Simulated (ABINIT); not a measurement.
**A GW run on FeS2 (Marcasite) in ABINIT, with inputs changed**

Aim: change inputs of a GW run on FeS2 (Marcasite) and see what moves.

Main program and level: ABINIT 10.8.3; PBE and many-body steps on it, plane waves.

**1. Starting point**

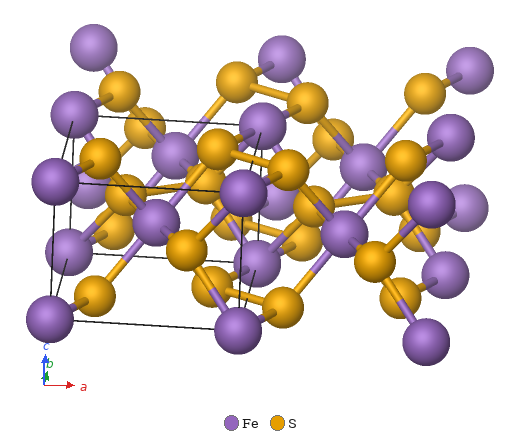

The starting structure, seen slightly off an axis (iron purple, sulfur orange). 2×2×1 cells are drawn. Some periodic images of atoms are drawn too.

The cell and positions come from the Crystallography Open Database and are kept as given unless a step says otherwise.

**2. Screening, 2×2×4 mesh, 78 bands, screening to 108.8 eV**

This step: ABINIT 10.8.3; RPA screening on PBE, plane waves, norm-conserving pseudopotentials.

The RPA dielectric matrix is built and inverted for each q.

The input, run.abi:

```
acell 3*1.0 Angstrom
rprim 
  4.444600000000 0.000000000000 0.000000000000
  0.000000000000 5.424600000000 0.000000000000
  0.000000000000 0.000000000000 3.386400000000
ntypat 2
znucl 26 16
natom 6
typat 1 1 2 2 2 2
xred 
  0.000000000000 0.000000000000 0.000000000000
  0.500000000000 0.500000000000 0.500000000000
  0.200400000000 0.378700000000 0.000000000000
  0.799600000000 0.621300000000 0.000000000000
  0.700400000000 0.121300000000 0.500000000000
  0.299600000000 0.878700000000 0.500000000000
pp_dirpath "pseudos"
pseudos "Fe.upf, S.upf"
ecut 41
ngkpt 2 2 4
nshiftk 1
shiftk 0 0 0
kptopt 1
chksymbreak 0
istwfk *1
occopt 1
irdwfk 1
optdriver 3
nband 78
ecuteps 4
inclvkb 2
awtr 1
symchi 1
indata_prefix "in"
outdata_prefix "out"
tmpdata_prefix "tmp"
```

Run with:

```bash
OMP_NUM_THREADS=1 mpirun -n 16 abinit run.abi > log
```

What it wrote:

```text
.Version 10.8.3 of ABINIT. v10.8.2 released Aug 2026.

 Symmetries : space group Pn n m (# 58); Bravais oP (primitive ortho.)
[... echo of the input left out ...]
== DATASET  1 ==================================================================
-   mpi_nproc: 16, omp_nthreads: 1 (-1 if OMP is not activated)

--- !DatasetInfo
iteration_state: {dtset: 1, }
dimensions: {natom: 6, nkpt: 12, mband: 78, nsppol: 1, nspinor: 1, nspden: 1, mpw: 6944, }
cutoff_energies: {ecut:  41.0, pawecutdg:  -1.0, }
electrons: {nelect:   5.60000000E+01, charge:   0.00000000E+00, occopt:   1.00000000E+00, tsmear:   1.00000000E-02, }

 SCREENING: Calculation of the susceptibility and dielectric matrices

 Based on a program developped by R.W. Godby, V. Olevano, G. Onida, and L. Reining.
 Incorporated in ABINIT by V. Olevano, G.-M. Rignanese, and M. Torrent.
.Using double precision arithmetic ; gwpc =  8

[... cell and pseudopotentials left out ...]
--------------------------------------------------------------------------------

 ==== K-mesh for the wavefunctions ====
 Number of points in the irreducible wedge :    12
[... list of points left out ...]
 Together with  8 symmetry operations and time-reversal symmetry
 yields    16 points in the full Brillouin Zone.

 ==== Q-mesh for the screening function ====
 Number of points in the irreducible wedge :    12
[... list of points left out ...]
 Together with  8 symmetry operations and time-reversal symmetry
 yields    16 points in the full Brillouin Zone.

 setmesh: FFT mesh size selected  =    40x   48x   32
          total number of points  =        61440

 vcoul_init : cutoff-mode = AUXILIARY_FUNCTION
 q-points for optical limit:   1
     1)      0.000010    0.000020    0.000030

- screening: taking advantage of time-reversal symmetry
- Maximum band index for partially occupied states nbvw = 28
- Remaining bands to be divided among processors   nbcw = 50
- Number of bands treated by each node ~3

 Number of electrons calculated from density =   56.0000; Expected =   56.0000
 average of density, n =  0.101637
 r_s =    1.3293
 omega_plasma =   30.7526 [eV]

 calculating chi0 at frequencies [eV] :
  1    0.000000E+00    0.000000E+00
  2    0.000000E+00    3.075261E+01

--------------------------------------------------------------------------------
  q-point number  1        q = ( 0.000000, 0.000000, 0.000000) [r.l.u.]
--------------------------------------------------------------------------------
[... chi0 elements left out ...]
 For q-point:  0.000010 0.000020 0.000030
  dielectric constant =  18.3802
  dielectric constant without local fields =  19.0662

  Average fulfillment of the sum rule on Im[epsilon] for q-point    1 :     37.05  [%]
[... wings left out ...]
  q-point number  2        q = ( 0.500000, 0.000000, 0.000000) [r.l.u.]
--------------------------------------------------------------------------------
[... chi0 elements left out ...]
  Average fulfillment of the sum rule on Im[epsilon] for q-point    2 :     44.50  [%]

 [... 10 further q-points ...]
```

Run time: 50 s. Hardware: 16 MPI ranks of Arm Neoverse N1, shared host; peak memory 7.2 GiB; 13 min of CPU time.

Numbers from this step:

* ε∞ with local fields, on this mesh, along the program's q direction: 18.38
* the same without local fields: 19.07
* plasma frequency: 30.75 eV
* plane waves in the screening matrix: 215

Local fields lower ε∞ by 4 %. On a Γ-centred mesh this coarse the value itself is usually too large, while a short band sum pulls it down.

**3. Base**

The self-energy is evaluated for the states that the input lists, and the levels follow from it, in one-shot runs by the linearised quasiparticle equation.

This step: G0W0 on PBE, plane waves, norm-conserving pseudopotentials.

run.abi, as its differences from that of step 2:

```diff
@@ -27,8 +27,19 @@
 irdwfk 1
-optdriver 3
+optdriver 4
 nband 78
+gwcalctyp 0
+ecutsigx 41
+symsigma 1
+nkptgw 3
+kptgw 
+  0.0000000000 0.5000000000 0.2500000000
+  0.0000000000 0.5000000000 0.5000000000
+  0.0000000000 0.0000000000 0.0000000000
+bdgw 
+  27 30
+  27 30
+  27 30
 ecuteps 4
-inclvkb 2
-awtr 1
-symchi 1
+irdscr 1
+ppmodel 1
 indata_prefix "in"
```

What it wrote:

```text
.Version 10.8.3 of ABINIT. v10.8.2 released Aug 2026.

 Symmetries : space group Pn n m (# 58); Bravais oP (primitive ortho.)
[... echo of the input left out ...]
== DATASET  1 ==================================================================
-   mpi_nproc: 16, omp_nthreads: 1 (-1 if OMP is not activated)

--- !DatasetInfo
iteration_state: {dtset: 1, }
dimensions: {natom: 6, nkpt: 12, mband: 78, nsppol: 1, nspinor: 1, nspden: 1, mpw: 6944, }
cutoff_energies: {ecut:  41.0, pawecutdg:  -1.0, }
electrons: {nelect:   5.60000000E+01, charge:   0.00000000E+00, occopt:   1.00000000E+00, tsmear:   1.00000000E-02, }

 SIGMA: Calculation of the GW corrections

 Based on a program developped by R.W. Godby, V. Olevano, G. Onida, and L. Reining.
 Incorporated in ABINIT by V. Olevano, G.-M. Rignanese, and M. Torrent.
.Using double precision arithmetic ; gwpc =  8

[... cell and pseudopotentials left out ...]
--------------------------------------------------------------------------------

 ==== K-mesh for the wavefunctions ====
 Number of points in the irreducible wedge :    12
[... list of points left out ...]
 Together with  8 symmetry operations and time-reversal symmetry
 yields    16 points in the full Brillouin Zone.

 ==== Q-mesh for screening function ====
 Number of points in the irreducible wedge :    12
[... list of points left out ...]
 Together with  8 symmetry operations and time-reversal symmetry
 yields    16 points in the full Brillouin Zone.

 vcoul_init : cutoff-mode = AUXILIARY_FUNCTION
 q-points for optical limit:   1
     1)      0.000010    0.000020    0.000030
 setmesh: FFT mesh size selected  =    50x   60x   40
          total number of points  =       120000

 Number of electrons calculated from density =   56.0000; Expected =   56.0000
 average of density, n =  0.101637
 r_s =    1.3293
 omega_plasma =   30.7526 [eV]

 === KS Band Gaps ===
  >>>> For spin  1
   Minimum direct gap =   1.1345 [eV], located at k-point      :   0.0000  0.5000  0.5000
   Fundamental gap    =   0.8106 [eV], Top of valence bands at :   0.0000  0.5000  0.2500
                                       Bottom of conduction at :   0.0000  0.5000  0.5000
 SIGMA fundamental parameters:
 PLASMON POLE MODEL  1
 number of plane-waves for SigmaX                 6907
 number of plane-waves for SigmaC and W            215
 number of plane-waves for wavefunctions          6907
 number of bands                                    78
 number of independent spin polarizations            1
 number of spinorial components                      1
 number of k-points in IBZ                          12
 number of q-points in IBZ                          12
 number of symmetry operations                       8
 number of k-points in BZ                           16
 number of q-points in BZ                           16
 number of frequencies for dSigma/dE                 9
 frequency step for dSigma/dE [eV]                0.25
 number of omega for Sigma on real axis              0
 max omega for Sigma on real axis  [eV]           0.00
 zcut for avoiding poles [eV]                     0.10

 EPSILON^-1 parameters (SCR file):
 dimension of the eps^-1 matrix on file            215
 dimension of the eps^-1 matrix used               215
 number of plane-waves for wavefunctions          6907
 number of bands                                    78
 number of q-points in IBZ                          12
 number of frequencies                               2
 number of real frequencies                          1
 number of imag frequencies                          1

 matrix elements of self-energy operator (all in [eV])

 Perturbative Calculation

--- !SelfEnergy_ee
iteration_state: {dtset: 1, }
kpoint     : [   0.000,    0.500,    0.250, ]
spin       : 1
KS_gap     :    1.334
QP_gap     :    1.561
Delta_QP_KS:    0.227
data: !SigmaeeData |
     Band     E0 <VxcDFT>   SigX SigC(E0)      Z dSigC/dE  Sig(E)    E-E0       E
       27   9.279 -25.352 -29.986   6.193   0.716  -0.397 -24.236   1.116  10.395
       28   9.279 -25.352 -29.986   6.193   0.716  -0.397 -24.236   1.116  10.395
       29  10.614 -23.293 -17.822  -3.644   0.735  -0.361 -21.951   1.343  11.956
       30  10.614 -23.293 -17.822  -3.644   0.735  -0.361 -21.951   1.343  11.956

--- !SelfEnergy_ee
iteration_state: {dtset: 1, }
kpoint     : [   0.000,    0.500,    0.500, ]
spin       : 1
KS_gap     :    1.134
QP_gap     :    1.475
Delta_QP_KS:    0.341
data: !SigmaeeData |
     Band     E0 <VxcDFT>   SigX SigC(E0)      Z dSigC/dE  Sig(E)    E-E0       E
       27   8.956 -27.084 -32.469   7.146   0.699  -0.431 -25.853   1.231  10.187
       28   8.956 -27.084 -32.469   7.146   0.699  -0.431 -25.853   1.231  10.187
[...]
--- !SelfEnergy_ee
iteration_state: {dtset: 1, }
kpoint     : [   0.000,    0.000,    0.000, ]
spin       : 1
KS_gap     :    1.739
QP_gap     :    1.198
Delta_QP_KS:   -0.541
data: !SigmaeeData |
     Band     E0 <VxcDFT>   SigX SigC(E0)      Z dSigC/dE  Sig(E)    E-E0       E
[...]
28   8.753 -25.492 -27.721   3.928   0.716  -0.396 -24.275   1.217   9.970
       29  10.492 -13.163  -9.290  -3.016   0.789  -0.267 -12.487   0.676  11.169
       30  10.678 -26.698 -22.171  -2.438   0.718  -0.393 -25.198   1.500  12.178

== END DATASET(S) ==============================================================
================================================================================

 -outvars: echo values of variables after computation  --------
           etotal      0.0000000000E+00
            nband          78
             nkpt          12
          spgroup          58
 [... the other variables as echoed above ...]

 Calculation completed.
```

The job ended after 8.7 s (16 MPI ranks; peak memory 2.7 GiB; 2.3 min of CPU time).

This step gave:

| Item | Value |
| --- | --- |
| G0W0 gap on the points computed | 0.7740 eV |
| starting gap on the mesh | 0.8106 eV |
| k of the valence top | 0, 0.5, 0.25 |
| k of the conduction bottom | 0, 0, 0 |
| Z at the valence top | 0.716 |
| Z at the conduction bottom | 0.789 |
| least direct G0W0 gap on the computed points | 1.199 eV |

The gap on the mesh goes from 0.81 eV to 0.77 eV, a correction of −0.04 eV.

**4. Scissors in G**

run.abi, as its differences from that of step 3:

```diff
@@ -44,2 +44,3 @@
 ppmodel 1
+mbpt_sciss 1.0 eV
 indata_prefix "in"
```

What it wrote:

```text
.Version 10.8.3 of ABINIT. v10.8.2 released Aug 2026.

 Symmetries : space group Pn n m (# 58); Bravais oP (primitive ortho.)
[... echo of the input left out ...]
== DATASET  1 ==================================================================
-   mpi_nproc: 16, omp_nthreads: 1 (-1 if OMP is not activated)

--- !DatasetInfo
iteration_state: {dtset: 1, }
dimensions: {natom: 6, nkpt: 12, mband: 78, nsppol: 1, nspinor: 1, nspden: 1, mpw: 6944, }
cutoff_energies: {ecut:  41.0, pawecutdg:  -1.0, }
electrons: {nelect:   5.60000000E+01, charge:   0.00000000E+00, occopt:   1.00000000E+00, tsmear:   1.00000000E-02, }

 SIGMA: Calculation of the GW corrections

 Based on a program developped by R.W. Godby, V. Olevano, G. Onida, and L. Reining.
 Incorporated in ABINIT by V. Olevano, G.-M. Rignanese, and M. Torrent.
.Using double precision arithmetic ; gwpc =  8

[... cell and pseudopotentials left out ...]
--------------------------------------------------------------------------------

 ==== K-mesh for the wavefunctions ====
 Number of points in the irreducible wedge :    12
[... list of points left out ...]
 Together with  8 symmetry operations and time-reversal symmetry
 yields    16 points in the full Brillouin Zone.

 ==== Q-mesh for screening function ====
 Number of points in the irreducible wedge :    12
[... list of points left out ...]
 Together with  8 symmetry operations and time-reversal symmetry
 yields    16 points in the full Brillouin Zone.

 vcoul_init : cutoff-mode = AUXILIARY_FUNCTION
 q-points for optical limit:   1
     1)      0.000010    0.000020    0.000030
 setmesh: FFT mesh size selected  =    50x   60x   40
          total number of points  =       120000

 Number of electrons calculated from density =   56.0000; Expected =   56.0000
[...]
number of plane-waves for wavefunctions          6907
 number of bands                                    78
 number of q-points in IBZ                          12
 number of frequencies                               2
 number of real frequencies                          1
 number of imag frequencies                          1

 matrix elements of self-energy operator (all in [eV])

 Perturbative Calculation

--- !SelfEnergy_ee
iteration_state: {dtset: 1, }
kpoint     : [   0.000,    0.500,    0.250, ]
spin       : 1
KS_gap     :    1.334
QP_gap     :    1.718
Delta_QP_KS:    0.383
data: !SigmaeeData |
     Band     E0 <VxcDFT>   SigX SigC(E0)      Z dSigC/dE  Sig(E)    E-E0       E
       27   9.279 -25.352 -29.986   6.249   0.718  -0.393 -24.193   1.159  10.439
       28   9.279 -25.352 -29.986   6.249   0.718  -0.393 -24.193   1.159  10.439
       29  10.614 -23.293 -17.822  -3.737   0.738  -0.354 -21.751   1.543  12.156
[...]
--- !SelfEnergy_ee
iteration_state: {dtset: 1, }
kpoint     : [   0.000,    0.500,    0.500, ]
spin       : 1
KS_gap     :    1.134
QP_gap     :    1.644
Delta_QP_KS:    0.510
data: !SigmaeeData |
     Band     E0 <VxcDFT>   SigX SigC(E0)      Z dSigC/dE  Sig(E)    E-E0       E
[...]
--- !SelfEnergy_ee
iteration_state: {dtset: 1, }
kpoint     : [   0.000,    0.000,    0.000, ]
spin       : 1
KS_gap     :    1.739
QP_gap     :    1.274
Delta_QP_KS:   -0.465
data: !SigmaeeData |
     Band     E0 <VxcDFT>   SigX SigC(E0)      Z dSigC/dE  Sig(E)    E-E0       E
[...]
29  10.492 -13.163  -9.290  -3.085   0.792  -0.262 -12.331   0.832  11.325
       30  10.678 -26.698 -22.171  -2.567   0.723  -0.382 -25.004   1.694  12.372

== END DATASET(S) ==============================================================
================================================================================

 -outvars: echo values of variables after computation  --------
           etotal      0.0000000000E+00
            nband          78
             nkpt          12
          spgroup          58
 [... the other variables as echoed above ...]

 Calculation completed.
```

Elapsed: 8.7 s, on 16 MPI ranks; peak memory 2.7 GiB.

This step gave:

* G0W0 gap on the points computed: 0.8860 eV
* starting gap on the mesh: 0.8106 eV
* k of the valence top: 0, 0.5, 0.25
* k of the conduction bottom: 0, 0, 0
* Z at the valence top: 0.718
* Z at the conduction bottom: 0.792
* least direct G0W0 gap on the computed points: 1.275 eV

**5. No symmetry in the self-energy**

run.abi, as its differences from that of step 4:

```diff
@@ -31,3 +31,3 @@
 ecutsigx 41
-symsigma 1
+symsigma 0
 nkptgw 3
@@ -44,3 +44,2 @@
 ppmodel 1
-mbpt_sciss 1.0 eV
 indata_prefix "in"
```

What it wrote:

```text
.Version 10.8.3 of ABINIT. v10.8.2 released Aug 2026.

 Symmetries : space group Pn n m (# 58); Bravais oP (primitive ortho.)
[... echo of the input left out ...]
== DATASET  1 ==================================================================
-   mpi_nproc: 16, omp_nthreads: 1 (-1 if OMP is not activated)

--- !DatasetInfo
iteration_state: {dtset: 1, }
dimensions: {natom: 6, nkpt: 12, mband: 78, nsppol: 1, nspinor: 1, nspden: 1, mpw: 6944, }
cutoff_energies: {ecut:  41.0, pawecutdg:  -1.0, }
[...]
Band     E0 <VxcDFT>   SigX SigC(E0)      Z dSigC/dE  Sig(E)    E-E0       E
[...]
29  10.492 -13.163  -9.290  -3.016   0.789  -0.267 -12.487   0.676  11.169
       30  10.678 -26.698 -22.171  -2.438   0.718  -0.393 -25.198   1.500  12.178

== END DATASET(S) ==============================================================
================================================================================

 -outvars: echo values of variables after computation  --------
           etotal      0.0000000000E+00
            nband          78
             nkpt          12
          spgroup          58
 [... the other variables as echoed above ...]

 Calculation completed.
```

Run time: 9.7 s. Hardware: 16 MPI ranks; peak memory 3 GiB.

This step gave:

```yaml
g0w0_gap_on_the_points_computed: 0.7730 eV
starting_gap_on_the_mesh: 0.8106 eV
k_of_the_valence_top: 0, 0.5, 0.25
k_of_the_conduction_bottom: 0, 0, 0
least_direct_g0w0_gap_on_the_computed_points: 1.199 eV
```

Against G0W0 in ABINIT (2×2×4 mesh, 78 bands, screening to 108.8 eV, Godby-Needs plasmon pole), the gap moves by −0.001 eV.

(Continued in part 2 of 2.)

[Paths, hosts, dates, memory and timing lines, banners, echoed tables and standing remarks are left out of the program output.]

[Logs are printed without paths, hosts, clocks, repeated set-up lines and the standing remarks that a program may print on its own settings, such as how far it seeks lower states.]

[Runs of the session that timed out or met a known fault of the program may be left out.]

[Hosts, paths, dates, database ids (printed as entryN), source tags and the programs' standing remarks are cut or masked in the printed files.]

[G0W0 gaps are taken among the corrected bands and points alone; a level outside them can change the order at an edge.]

[Where the unnamed code stands beside ABINIT at settings called matched, ABINIT's density can come from a denser mesh and the files from another edition; pairs whose starting gaps differed by over 0.03 eV were left out, so agreement reads better than it is.]
